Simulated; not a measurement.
# Structure of In

In (space group Im3̄m, No. 229), with a = 3.678 Å. Cell and atoms were relaxed with LDA.

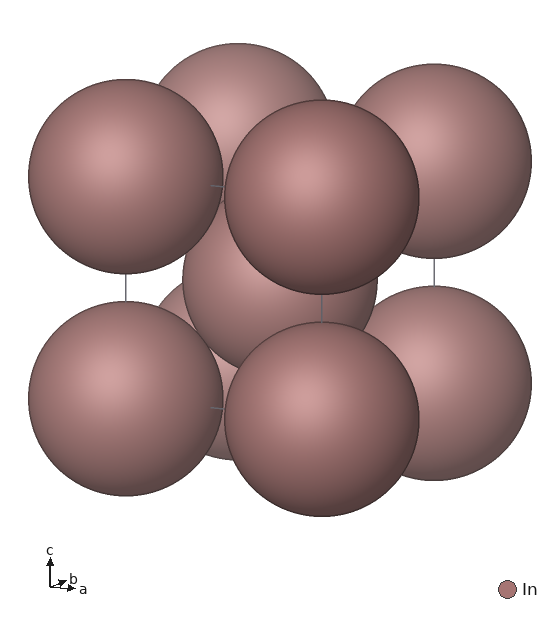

Balls are drawn so that nearest neighbours touch.

Around each In lie eight In, at the corners of a regular cube, 3.19 Å away. Six more follow at 3.68 Å.

The conventional cell holds 2 formula units in 49.8 Å³, which makes a density of 7.66 g/cm³. This is not the usual form of In, which has the space group I4/mmm.

Measured cost: 2.1 s on 4 threads of Intel Xeon 6975P-C (Granite Rapids), shared host (cell relaxation, LDA, In, 1 atom, k-mesh 16×16×16, cutoff 420 eV).
